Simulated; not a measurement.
# Atoms in PbS

PbS in the cubic space group Fm3̄m, with a = 5.847 Å. The picture shows the structure after relaxing cell and atoms with LDA.

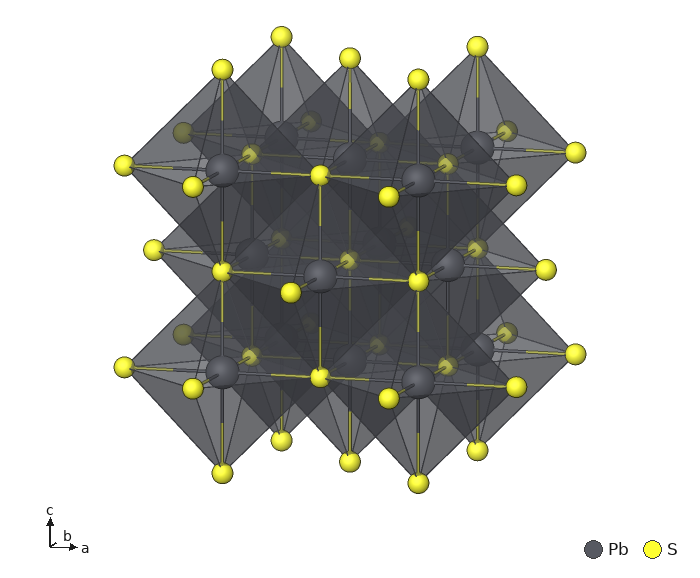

The Pb atoms sit inside the shaded polyhedra. Thin lines mark the conventional cell. Atoms beyond the cell are drawn where they complete the neighbours of those inside.

Each Pb has six S neighbours, 2.92 Å away, at the corners of a regular octahedron. The PbS₆ octahedra share edges and corners with one another. Each S is bound to six Pb. Taken together, the bonds run through the whole crystal in three dimensions.

With 4 formula units in a cell of 199.9 Å³ the density is 7.95 g/cm³.

Measured cost: 2 min on 4 threads of AMD EPYC (Zen 3), shared host (cell relaxation, LDA, PbS, 2 atoms, k-mesh 12×12×12, cutoff 761.9 eV).
